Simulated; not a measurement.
# C8H16N2O: single points with varied inputs

How do the results and run time of C8H16N2O respond when the settings are drawn wide?

The runs use an electronic-structure code, Gaussian basis; the settings change from run to run.

### 1 The molecule

An earlier PBE-D4/def2-SVP relaxation fixed the geometry.

27 atoms, charge 0, spin multiplicity 1.

Atoms are counted from 1 here; the program's logs count them from 0.

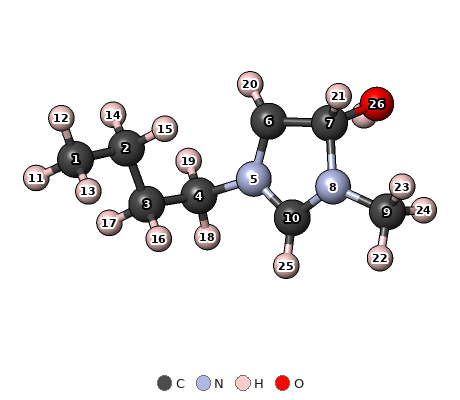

The geometry (carbon dark grey, nitrogen light blue, hydrogen pink, oxygen red); atoms are numbered from 1 in the order of the file.

Coordinates:

```mol
C8H16N2O
  3D, bonds by distance, orders not assigned

 27 27  0  0  0  0  0  0  0  0999 V2000
   -3.6379   -0.7087    0.9913 C   0  0
   -2.5081    0.1433    0.4126 C   0  0
   -1.9550   -0.4117   -0.9042 C   0  0
   -0.7924    0.3875   -1.5078 C   0  0
    0.4207    0.3775   -0.6991 N   0  0
    0.6605    1.2356    0.3741 C   0  0
    2.0359    0.9468    0.8646 C   0  0
    2.2248   -0.3981    0.2847 N   0  0
    3.4951   -1.0737    0.4004 C   0  0
    1.3555   -0.5786   -0.7717 C   0  0
   -4.4931   -0.7910    0.2863 H   0  0
   -4.0270   -0.2817    1.9385 H   0  0
   -3.2919   -1.7417    1.2106 H   0  0
   -2.8681    1.1838    0.2418 H   0  0
   -1.6725    0.2342    1.1404 H   0  0
   -1.6227   -1.4643   -0.7587 H   0  0
   -2.7648   -0.4487   -1.6682 H   0  0
   -0.5296   -0.0158   -2.5071 H   0  0
   -1.0848    1.4488   -1.6528 H   0  0
    0.1775    2.2194    0.3945 H   0  0
    2.1958    0.9058    1.9683 H   0  0
    3.4086   -2.1095    0.0132 H   0  0
    3.7872   -1.1284    1.4699 H   0  0
    4.3124   -0.5503   -0.1457 H   0  0
    1.3031   -1.4688   -1.4059 H   0  0
    3.0718    1.8883    0.4586 O   0  0
    2.7991    2.2001   -0.4287 H   0  0
  1  2  8  0
  1 11  8  0
  1 12  8  0
  1 13  8  0
  2  3  8  0
  2 14  8  0
  2 15  8  0
  3  4  8  0
  3 16  8  0
  3 17  8  0
  4  5  8  0
  4 18  8  0
  4 19  8  0
  5  6  8  0
  5 10  8  0
  6  7  8  0
  6 20  8  0
  7  8  8  0
  7 21  8  0
  7 26  8  0
  8  9  8  0
  8 10  8  0
  9 22  8  0
  9 23  8  0
  9 24  8  0
 10 25  8  0
 26 27  8  0
M  END
```

### 2 RPBE/def2-SVP

Set apart from the defaults: atoms shaken by 0.08 Å, high accuracy, the search for lower states set to off.

Contents of in.yaml:

```yaml
crystal:
  periodic: [false, false, false]
  atoms:
    - {symbol: C, position_ang: [-3.563341, -0.542186, 0.920706]}
    - {symbol: C, position_ang: [-2.409978, 0.025724, 0.510736]}
    - {symbol: C, position_ang: [-1.887518, -0.442303, -0.918024]}
    - {symbol: C, position_ang: [-0.689712, 0.389300, -1.413157]}
    - {symbol: N, position_ang: [0.334751, 0.523637, -0.663633]}
    - {symbol: C, position_ang: [0.643163, 1.282020, 0.299694]}
    - {symbol: C, position_ang: [2.077420, 0.950579, 1.018018]}
    - {symbol: N, position_ang: [2.179247, -0.372565, 0.387861]}
    - {symbol: C, position_ang: [3.358893, -1.075268, 0.359390]}
    - {symbol: C, position_ang: [1.534756, -0.711854, -0.801903]}
    - {symbol: H, position_ang: [-4.454379, -0.767388, 0.339958]}
    - {symbol: H, position_ang: [-4.024603, -0.189934, 1.969358]}
    - {symbol: H, position_ang: [-3.342308, -1.674736, 1.332841]}
    - {symbol: H, position_ang: [-3.018042, 1.101891, 0.331958]}
    - {symbol: H, position_ang: [-1.639798, 0.132514, 1.175163]}
    - {symbol: H, position_ang: [-1.664297, -1.507400, -0.591426]}
    - {symbol: H, position_ang: [-2.725077, -0.391443, -1.741789]}
    - {symbol: H, position_ang: [-0.517438, 0.106846, -2.582514]}
    - {symbol: H, position_ang: [-1.205884, 1.570006, -1.477087]}
    - {symbol: H, position_ang: [0.226365, 2.180711, 0.446464]}
    - {symbol: H, position_ang: [2.133074, 0.978531, 1.941471]}
    - {symbol: H, position_ang: [3.337819, -2.053384, 0.028395]}
    - {symbol: H, position_ang: [3.853392, -1.138273, 1.553646]}
    - {symbol: H, position_ang: [4.442554, -0.479520, -0.020841]}
    - {symbol: H, position_ang: [1.432589, -1.531399, -1.490389]}
    - {symbol: O, position_ang: [3.026105, 1.852954, 0.390196]}
    - {symbol: H, position_ang: [2.782120, 2.068549, -0.401363]}
basis:
  gaussian: {orbitals: def2-SVP}
hamiltonian: {xc: {name: RPBE}}
accuracy: high
scf: {lower_state_search: off}
output: {forces: true}
```

Command:

```sh
> dft run in.yaml --threads 4 --pin off --events-out ev --progress --plain --max-ram 6963MiB
```

Output (excerpt; [...] marks lines left out):

```text
Functional definition: RPBE
  name "RPBE"
  cite "Hammer, Hansen & Nørskov, Phys. Rev. B 59, 7413 (1999) doi:10.1103/PhysRevB.59.7413"
  cite "Perdew, Burke & Ernzerhof, Phys. Rev. Lett. 77, 3865 (1996) doi:10.1103/PhysRevLett.77.3865"
[...]
6049 factors; integrals over basis functions are off by at most 8.6e-8 eV
[...]
mean field -13564.10577795 eV, -498.4716932585 hartree, gradient 3.9e-8 eV, S^2 0.000000; 0 other end points of the search recorded, 0 dependent functions left out
[...]
reference -13564.10578350 eV, -498.4716934626 hartree; 43, 43 occupied and 191, 191 virtual orbitals, 6049 factors
Total energy: -13564.10578350 eV, -498.4716934626 hartree
Atom 0 at    -3.563341    -0.542186     0.920706 Å, force    -5.560345    -7.403556     7.226310 eV/Å
Atom 1 at    -2.409978     0.025724     0.510736 Å, force    -0.216401     6.420778    -6.819923 eV/Å
Atom 2 at    -1.887518    -0.442303    -0.918024 Å, force    -1.337160    -0.545276     1.179081 eV/Å
Atom 3 at    -0.689712     0.389300    -1.413157 Å, force    -8.093580     2.512997    -6.687220 eV/Å
Atom 4 at     0.334751     0.523637    -0.663633 Å, force     8.873697    -6.916545    -0.309859 eV/Å
Atom 5 at     0.643163     1.282020     0.299694 Å, force     4.101565    -0.881348     4.891212 eV/Å
Atom 6 at     2.077420     0.950579     1.018018 Å, force    -3.385100     0.088846   -15.377669 eV/Å
[...]
Atom 12 at    -3.342308    -1.674736     1.332841 Å, force    -0.385466     1.386811    -0.795148 eV/Å
Atom 13 at    -3.018042     1.101891     0.331958 Å, force     2.621786    -0.908483     0.073441 eV/Å
Atom 14 at    -1.639798     0.132514     1.175163 Å, force     2.403444     0.362632     2.304638 eV/Å
Atom 15 at    -1.664297    -1.507400    -0.591426 Å, force     0.348376     0.256414    -1.289049 eV/Å
Atom 16 at    -2.725077    -0.391443    -1.741789 Å, force     1.145185    -0.286839     1.399916 eV/Å
Atom 17 at    -0.517438     0.106846    -2.582514 Å, force     0.156203     0.494912     2.357723 eV/Å
Atom 18 at    -1.205884     1.570006    -1.477087 Å, force     0.902949    -2.488992    -0.322027 eV/Å
Atom 19 at     0.226365     2.180711     0.446464 Å, force    -2.070341     3.930676     0.635130 eV/Å
Atom 20 at     2.133074     0.978531     1.941471 Å, force     0.994735     0.181182    10.076407 eV/Å
Atom 21 at     3.337819    -2.053384     0.028395 Å, force    -0.260541    -2.631781    -1.183778 eV/Å
Atom 22 at     3.853392    -1.138273     1.553646 Å, force    -1.470418    -0.290158    -2.506448 eV/Å
Atom 23 at     4.442554    -0.479520    -0.020841 Å, force    -2.923646    -1.309050    -0.048685 eV/Å
Atom 24 at     1.432589    -1.531399    -1.490389 Å, force    -0.087995    -0.779778     0.121528 eV/Å
Atom 25 at     3.026105     1.852954     0.390196 Å, force     3.317487    -1.565611     9.725655 eV/Å
Atom 26 at     2.782120     2.068549    -0.401363 Å, force    -2.863017     1.840129    -8.104412 eV/Å
Dipole moment:    -0.267688    -0.099307    -0.187680 e Å
Checks for a lower state left out: stability, starts, cluster_reference, orbital_swaps, neighbouring_geometries, increment
```

Wall time 19 s (4 threads of AMD EPYC 7R43, shared host); peak memory 1.6 GiB.

Largest force 15.746 eV/Å, dipole 1.64 D.

### 3 SPW92/6-31++G**

This run has charge -1, multiplicity 2, restricted open-shell orbitals, a grid of angular degree 23, high accuracy.

Contents of in.yaml:

```yaml
crystal:
  periodic: [false, false, false]
  atoms:
    - {symbol: C, position_ang: [-3.637919, -0.708737, 0.991332]}
    - {symbol: C, position_ang: [-2.508078, 0.143265, 0.412601]}
    - {symbol: C, position_ang: [-1.955007, -0.411710, -0.904180]}
    - {symbol: C, position_ang: [-0.792363, 0.387500, -1.507764]}
    - {symbol: N, position_ang: [0.420660, 0.377533, -0.699071]}
    - {symbol: C, position_ang: [0.660467, 1.235615, 0.374071]}
    - {symbol: C, position_ang: [2.035889, 0.946829, 0.864576]}
    - {symbol: N, position_ang: [2.224838, -0.398060, 0.284742]}
    - {symbol: C, position_ang: [3.495129, -1.073680, 0.400412]}
    - {symbol: C, position_ang: [1.355481, -0.578647, -0.771679]}
    - {symbol: H, position_ang: [-4.493090, -0.791028, 0.286300]}
    - {symbol: H, position_ang: [-4.027008, -0.281704, 1.938542]}
    - {symbol: H, position_ang: [-3.291946, -1.741679, 1.210642]}
    - {symbol: H, position_ang: [-2.868087, 1.183773, 0.241804]}
    - {symbol: H, position_ang: [-1.672494, 0.234219, 1.140411]}
    - {symbol: H, position_ang: [-1.622652, -1.464332, -0.758715]}
    - {symbol: H, position_ang: [-2.764803, -0.448716, -1.668197]}
    - {symbol: H, position_ang: [-0.529637, -0.015835, -2.507072]}
    - {symbol: H, position_ang: [-1.084827, 1.448783, -1.652819]}
    - {symbol: H, position_ang: [0.177516, 2.219438, 0.394510]}
    - {symbol: H, position_ang: [2.195832, 0.905820, 1.968259]}
    - {symbol: H, position_ang: [3.408557, -2.109534, 0.013157]}
    - {symbol: H, position_ang: [3.787170, -1.128410, 1.469894]}
    - {symbol: H, position_ang: [4.312400, -0.550316, -0.145746]}
    - {symbol: H, position_ang: [1.303114, -1.468822, -1.405944]}
    - {symbol: O, position_ang: [3.071774, 1.888312, 0.458611]}
    - {symbol: H, position_ang: [2.799074, 2.200114, -0.428676]}
basis:
  gaussian: {orbitals: "6-31++G**", final_grid: {core_spheres: 8, valence_spheres: 7, degree: 23}}
total_charge: -1
magnetization: {spin_polarized: false, initial_magnetization: 1}
hamiltonian: {xc: {name: SPW92}}
accuracy: high
```

The command is unchanged.

Output (excerpt; [...] marks lines left out):

```text
Functional definition: SPW92
  name "SPW92"
  cite "Dirac, Proc. Camb. Phil. Soc. 26, 376 (1930) doi:10.1017/S0305004100016108"
  cite "Slater, Phys. Rev. 81, 385 (1951) doi:10.1103/PhysRev.81.385"
  cite "Perdew & Wang, Phys. Rev. B 45, 13244 (1992) doi:10.1103/PhysRevB.45.13244"
[...]
6869 factors; integrals over basis functions are off by at most 2.8e-8 eV
[...]
mean field -13464.70105483 eV, -494.8186370627 hartree, gradient 2.9e-8 eV, S^2 0.750000; 11 other end points of the search recorded, 0 dependent functions left out
reference -13464.70105885 eV, -494.8186372104 hartree; 44, 43 occupied and 261, 262 virtual orbitals, 6869 factors
Total energy: -13464.70105885 eV, -494.8186372104 hartree
```

Run time: 45 s. Hardware: 4 threads of AMD EPYC 7R43, shared host; peak memory 3.6 GiB.

### 4 B97M-V/STO-3G

This run has atoms shaken by 0.03 Å, high accuracy.

Contents of in.yaml:

```yaml
crystal:
  periodic: [false, false, false]
  atoms:
    - {symbol: C, position_ang: [-3.660940, -0.673947, 1.042480]}
    - {symbol: C, position_ang: [-2.497986, 0.130101, 0.419424]}
    - {symbol: C, position_ang: [-2.024454, -0.393841, -0.908991]}
    - {symbol: C, position_ang: [-0.751243, 0.372084, -1.512474]}
    - {symbol: N, position_ang: [0.422410, 0.352824, -0.725753]}
    - {symbol: C, position_ang: [0.657659, 1.232905, 0.369785]}
    - {symbol: C, position_ang: [2.007691, 0.958185, 0.873384]}
    - {symbol: N, position_ang: [2.237712, -0.390254, 0.296833]}
    - {symbol: C, position_ang: [3.475958, -1.099090, 0.445063]}
    - {symbol: C, position_ang: [1.366195, -0.598325, -0.704573]}
    - {symbol: H, position_ang: [-4.519993, -0.735613, 0.269823]}
    - {symbol: H, position_ang: [-4.014630, -0.267547, 1.966972]}
    - {symbol: H, position_ang: [-3.317098, -1.759540, 1.191123]}
    - {symbol: H, position_ang: [-2.863363, 1.158220, 0.226032]}
    - {symbol: H, position_ang: [-1.675166, 0.229909, 1.097573]}
    - {symbol: H, position_ang: [-1.588992, -1.462751, -0.746015]}
    - {symbol: H, position_ang: [-2.791367, -0.418111, -1.660530]}
    - {symbol: H, position_ang: [-0.529499, -0.004960, -2.482364]}
    - {symbol: H, position_ang: [-1.071051, 1.428316, -1.660032]}
    - {symbol: H, position_ang: [0.155952, 2.220053, 0.412536]}
    - {symbol: H, position_ang: [2.172850, 0.916814, 1.967235]}
    - {symbol: H, position_ang: [3.409191, -2.093435, 0.046714]}
    - {symbol: H, position_ang: [3.768736, -1.134201, 1.419928]}
    - {symbol: H, position_ang: [4.285257, -0.587157, -0.121946]}
    - {symbol: H, position_ang: [1.305794, -1.392252, -1.353593]}
    - {symbol: O, position_ang: [3.066908, 1.857068, 0.509163]}
    - {symbol: H, position_ang: [2.812075, 2.216498, -0.425835]}
basis:
  gaussian: {orbitals: STO-3G}
hamiltonian: {xc: {name: B97M-V}}
accuracy: high
```

Same command.

Output (excerpt; [...] marks lines left out):

```text
Functional definition: B97M-V
  name "B97M-V"
  cite "Mardirossian & Head-Gordon, J. Chem. Phys. 142, 074111 (2015) doi:10.1063/1.4907719"
  cite "Becke, J. Chem. Phys. 107, 8554 (1997) doi:10.1063/1.475007"
  cite "Vydrov & Van Voorhis, J. Chem. Phys. 133, 244103 (2010) doi:10.1063/1.3521275"
  # Of w^i u^j: cxij and so on, Table III.
[...]
  gx(w, u) = cx00 + cx01*u + cx02*u^2 + (cx10 + cx11*u)*w
  gss(w, u) = css00 + css02*u^2 + css10*w + (css32*w^3 + css42*w^4)*u^2
  gos(w, u) = cos00 + cos01*u + cos03*u^3 + cos10*w + cos32*w^3*u^2
[...]
      + integral(e_c_pw_mod_opposite_spin*gos(b97_w_opposite, b97_u_opposite)) + vv10(b, c)
1743 factors; integrals over basis functions are off by at most 2.3e-8 eV
[...]
mean field -13412.26153585 eV, -492.8915202852 hartree, gradient 3.2e-8 eV, S^2 0.000000; 0 other end points of the search recorded, 0 dependent functions left out
reference -13412.26154193 eV, -492.8915205084 hartree; 43, 43 occupied and 28, 28 virtual orbitals, 1743 factors
Total energy: -13412.26154193 eV, -492.8915205084 hartree
```

It took 39 s on 4 threads of AMD EPYC 7R43, shared host; peak memory 0.94 GiB.

### 5 All runs side by side

```tsv
level	charge	multiplicity	geometry	functions	energy (eV)	time
RPBE/def2-SVP	0	1	shaken	234	-13564.106	19 s
SPW92/6-31++G**	-1	2	relaxed	305	-13464.701	45 s
B97M-V/STO-3G	0	1	shaken	71	-13412.262	39 s
```

### 6 Results

| quantity | value |
| --- | --- |
| runs | 3 |
| quickest | RPBE/def2-SVP, 19 s |
| slowest | SPW92/6-31++G**, 45 s |

**Reading.** The runs differ in state or geometry as well as level, so their energies can't be set against each other. Run time spans a factor of 2, from RPBE/def2-SVP to SPW92/6-31++G**. The jobs differ in tasks and options as well as level.
